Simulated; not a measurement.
**Single-point calculation of SnSe**

System: SnSe (Fm-3m, 2 atoms in the cell).
Method: DFT, PBE, plane waves, PAW, no spin polarisation.

The structure derives from an entry of the Crystallography Open Database.

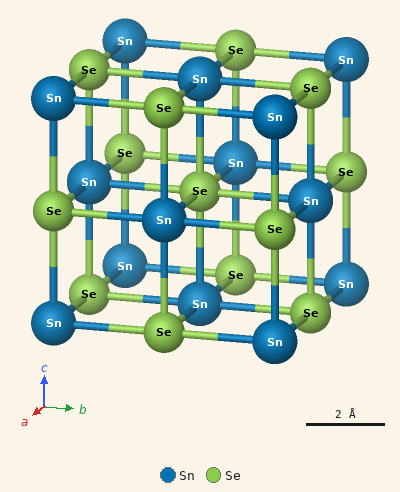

**Figure 1.** The input geometry (ball-and-stick view of the cell 4 times as large as that of the calculation, set on its symmetry axes, seen slightly off an axis).

### Input
```yaml
crystal:
  lattice:
    - [0.0, 3.0014481118, 3.0014481118]
    - [3.0014481118, 0.0, 3.0014481118]
    - [3.0014481118, 3.0014481118, 0.0]
  atoms:
    - { symbol: Sn, position: [0.0, 0.0, 0.0] }
    - { symbol: Se, position: [0.5, 0.5, 0.5] }
basis:
  ecutwfc: 420
kpoints:
  mp_grid: { grid: [4, 4, 4] }
  band_path:
    path:
      - [[0.0, 0.0, 0.0], [0.5, 0.0, 0.5], [0.625, 0.25, 0.625]]
      - [[0.375, 0.375, 0.75], [0.0, 0.0, 0.0], [0.5, 0.5, 0.5], [0.5, 0.25, 0.75], [0.5, 0.0, 0.5]]
    npoints: 14
hamiltonian:
  xc: pbe
scf:
  occupations: { method: fixed }
  n_extra_bands: 6
output:
  forces: true
  stress: true
  eigenvalues: true
  populations: true
  dos: { projected: true, de: 0.02, nscf_kmesh: { grid: [6, 6, 6] } }
  bader: true
  write_density: true
  write_potential: true
  elf: true
  volumetric_format: npy
```

Hardware: 1 thread of Intel Xeon @ 2.50GHz (Skylake/Cascade Lake), 16 GiB of memory available, shared host.

Run as:
```bash
dft run input.yaml --threads 1 --pin off --max-ram 2560MiB --backend cpu --events-out ev --progress --plain --runs-dir out
```

### Output
```
scf.n_extra_bands = 6 over 15 filled bands (N_el = 30.0): the run solves 21 bands
Engine: dft, x86_64-unknown-linux-gnu
Pseudopotentials: kind: paw
Pseudopotential: Sn, paw, valence charge 14, recommended cutoff 420 eV (normal), Sn.paw
Pseudopotential: Se, paw, valence charge 16, recommended cutoff 420 eV (normal), Se.paw
Functional definition: PBE
  parameter kappa = 0.804
  parameter beta = 0.06672455060314922
  exchange = pbe_x(kappa = kappa, mu = beta*pi^2/3)
  correlation = pbe_c(beta = beta)
Crystal: 2 atoms, lattice volume = 54.078 Å³
Basis set: ecut = 420 eV, 1067 PW (Γ), exchange–correlation on 60×60×60 points (8 copies of the dense FFT grid, shifted against one another)
Bands: 21, of which v1, the nominal top of the filled ones, is band 15 counted from 1 (14 counted from 0)
Symmetry: 48 space group operations
Space group: Fm-3m (ITA 225), of the structure as read, at distance tolerance 3.8e-5 Å
k-points: 8 of 64
Non-local potential: Sn, projectors of the file, l = 0: 2, l = 1: 2, l = 2: 2, l = 3: 2
Non-local potential: Se, projectors of the file, l = 0: 2, l = 1: 2, l = 2: 3, l = 3: 1
PAW form: soft (Blöchl's): semilocal exchange-correlation on the pseudo side does not see the compensation charge
PAW one-centre angular grid: Sn, 590 points (default); XC on 64 Gauss nodes
PAW one-centre angular grid: Se, 590 points (default); XC on 64 Gauss nodes
Initial density: superposition of atomic densities (neutral atoms: chi_scale 0, normalization atom), corrected by the library's trained network
Initial wavefunctions: pseudopotential atomic-orbital guess
Functional: x = pbe(κ = 0.804, μ = 0.2195149727645171), c = pbe(β = 0.06672455060314922)
SCF iter   1: F=—  HF=-11494.210679 eV  |F-HF|=—  |Δ(HF+E_count)|=         —  Δρ=2.67e-3  dr2=5.81e-3  ethr=1.77e-3  ⟨swp⟩=4.6  Hψ=672  notcnv=0  defer=23
preconditioner: auto → none  [insulator: Δε(μ)=0.620 eV  Ē_g=19.293 eV  n_scr=14 (ndim 8)  ℏωp=22.6 eV  f_vac=0.015  ε∞_Penn≈2.4]
SCF iter   2: F=—  HF=-11494.208934 eV  |F-HF|=—  |Δ(HF+E_count)|=   1.75e-3  Δρ=1.04e-3  dr2=6.56e-4  ethr=1.94e-5  ⟨swp⟩=2.0  Hψ=290  notcnv=0  defer=27
SCF iter   3: F=—  HF=-11494.208886 eV  |F-HF|=—  |Δ(HF+E_count)|=   4.82e-5  Δρ=5.90e-4  dr2=1.82e-4  ethr=2.19e-6  ⟨swp⟩=2.0  Hψ=255  notcnv=0  defer=27
SCF iter   4: F=—  HF=-11494.208911 eV  |F-HF|=—  |Δ(HF+E_count)|=   2.50e-5  Δρ=1.17e-4  dr2=4.63e-6  ethr=6.05e-7  ⟨swp⟩=2.0  Hψ=220  notcnv=0  defer=24
SCF iter   5: F=—  HF=-11494.208913 eV  |F-HF|=—  |Δ(HF+E_count)|=   1.81e-6  Δρ=2.28e-5  dr2=2.55e-7  ethr=1.54e-8  ⟨swp⟩=2.0  Hψ=274  notcnv=0  defer=16
SCF iter   6: F=-11494.208913 eV  HF=-11494.208913 eV  |F-HF|=1.53e-8  |Δ(HF+E_count)|=   9.91e-8  Δρ=1.02e-5  dr2=2.83e-8  ethr=3.33e-10  ⟨swp⟩=13.0  Hψ=1403  notcnv=0
SCF 1 converged in 6 iterations: F = -11494.208913 eV  dr2 = 2.83e-8
  Residual-converged pass: ⟨swp⟩=1.0  Hψ=200  notcnv=0  max |occ|·‖R‖ = 6.9e-9 eV (tolerance 1.0e-8 eV)  dr2=2.83e-8  dr2_onsite=3.52e-8  max |Δocc| = 0.0e0
  greatest PAW one-centre occupation: 1.000 electrons in one spin orbital (limit 2), on the Se atom at site 1 (counted from 0), in its partial waves of l = 2
```

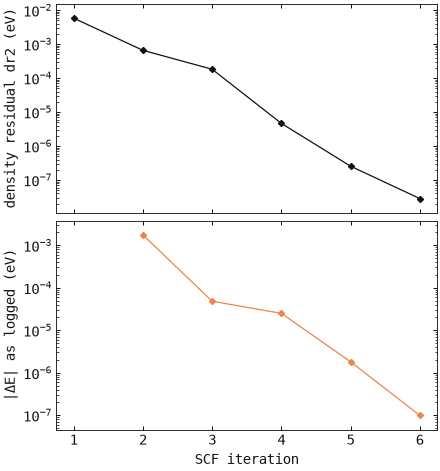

**Figure 2.** Convergence of the self-consistent field: density residual dr2 and size of the energy change against the SCF iteration. The residual falls at every step.

```
NSCF: frozen V_eff on 86 k-points
NSCF: frozen V_eff on 16 k-points
SCF converged after 6 iterations
Free energy (F): -11494.208913 eV
Harris-Foulkes:  -11494.208913 eV  (|F-HF|=1.53e-8)
Internal energy: -11494.208913 eV  (E = F + TS)
E sigma→0 (E₀):  -11494.208913 eV
Fermi energy:    9.164259 eV
--- Per-component energies (eV) ---
  E_band       = -475.296911
  E_kinetic    = 302.699621
  E_local      = -3307.565815  (includes V_loc(G=0)·N_el)
  E_nonlocal   = -628.270961
  E_hartree    = 1742.006037
  E_xc         = -487.226606
  E_vxc        = -194.434050  (∫ρ·V_xc dr)
  E_paw        = -6044.739074  (= ΣΔE_a)
  E_vpaw       = -131.740171  (= ΣTr[D̂ρ^β])
  E_aug_tail   = -0.000613  (compensation charges beyond the density's cutoff)
  E_ewald      = -3071.111503
  E_smearing   = -0.000000  (= −TS)
  E_closure    = -0.000000  (closes the sum)
  Σ components = -11494.208913   (vs F -11494.208913, Δ=0.00e0)
--- Forces (eV/Å), atoms counted from 1 ---
  atom   1  Sn    -0.00000000     0.00000000     0.00000000
  atom   2  Se     0.00000000    -0.00000000    -0.00000000
  max |Σ_I F_I| component: 1.77e-30 eV/Å
--- Stress (GPa, compression-positive) ---
       -0.002356       0.000000       0.000000
        0.000000      -0.002356       0.000000
       -0.000000       0.000000      -0.002356
  P = ⅓ Tr σ = -0.0024 GPa (-0.024 kbar)
--- Band table (eV; the first three rows and the last of 8) ---
  k-point 0: bands = ["-38.6108", "-38.6108", "-38.6090", "-38.6090", "-38.6090", "-12.4482", "-12.4482", "-12.4482", "-12.4479", "-12.4479", "-4.7858", "4.1253", "6.9358", "6.9358", "6.9358", "13.5320", "13.5320", "13.5320", "15.0429", "15.0429", "15.0429"]
  k-point 1: bands = ["-38.6108", "-38.6108", "-38.6089", "-38.6089", "-38.6089", "-12.4522", "-12.4522", "-12.4469", "-12.4415", "-12.4415", "-4.3803", "2.4250", "7.0210", "7.0210", "8.1810", "11.3397", "11.6308", "11.6308", "15.3256", "16.3816", "16.3816"]
  k-point 2: bands = ["-38.6107", "-38.6107", "-38.6089", "-38.6089", "-38.6089", "-12.4564", "-12.4564", "-12.4457", "-12.4349", "-12.4349", "-3.8484", "1.0896", "7.1781", "7.1781", "9.1643", "9.7685", "10.4344", "10.4344", "17.4206", "19.3403", "19.4240"]
  k-point 7: bands = ["-38.6108", "-38.6107", "-38.6089", "-38.6089", "-38.6088", "-12.4683", "-12.4470", "-12.4427", "-12.4427", "-12.4301", "-3.5385", "2.2527", "4.4111", "4.4111", "8.3436", "10.6842", "13.9409", "13.9409", "16.4335", "16.4335", "20.4981"]
--- Löwdin populations: 2 sites ---
  site symbol       q [e]
     0     Sn     13.6620
     1     Se     16.2766
  spilling = 0.002045 (of n_electrons = 30.000000)
--- Bader charges: 2 sites ---
  site symbol  charge [e]  shift [e]
     0     Sn      0.8332     0.0000
     1     Se     -0.8332     0.0000
  estimated error of the sums over rays = 2.6e-4 e
```

### Results in brief

- outcome: converged
- space group (tolerance 0.01 Å): Fm-3m (225)
- electrons treated: 30
- free energy: −11494.2089 eV
- Fermi energy: 9.164 eV
- gap on the k-point mesh: 0.60 eV
- gap on the band path: 0.19 eV
- pressure: 0.00 GPa
- largest force (length of the vector): under 0.001 eV/Å
- wall time: 14 s
- peak memory: 0.39 GiB

### Remarks

These settings are looser than, or depart from, a standard set-up, so the numbers are not reference values for this system.
